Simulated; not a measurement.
# Density of states of Li₃Bi

Li₃Bi in the cubic space group Fm3̄m; a = 6.691 Å. Calculated with the r²SCAN functional (a plane-wave cutoff of 500 eV and 8 × 8 × 8 k-points); the density of states was taken on 10 × 10 × 10 k-points. Zero is the top of the valence band. Much of the empty weight without a curve is what the projection leaves unassigned; the run counts them as Li 2p, though other empty shells have a part in them.

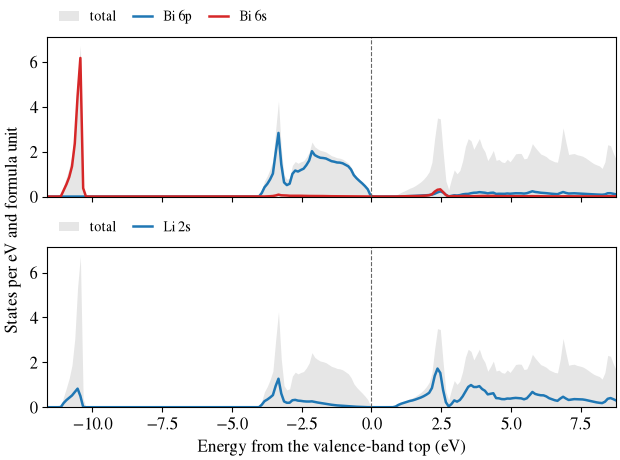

## Questions

1. What are the highest filled states made of?
2. Which shell gives the states between −11.0 and −10.3 eV, and how many electrons per formula unit do they hold?
3. Read off the gap.

## Answers

1. Nearly all Bi 6p (92 %), counted over the uppermost 1 eV.
2. Mainly Bi 6s (82 %) with Li 2s (17 %); 2 electrons.
3. About 0.8 eV.

r²SCAN as a rule gives too small a gap. Spin–orbit coupling is left out. It splits the 6p states of Bi by over 1 eV, which narrows such gaps, often by several tenths of an eV. The structure is taken as given: this run doesn't tell whether it is the form that the compound takes at room conditions.

Run time: 10 s on 2 threads of Arm Neoverse V1, shared host (SCF, bands and DOS, r2SCAN, Li3Bi, 4 atoms, k-mesh 8×8×8, cutoff 500 eV, dense mesh 10×10×10).
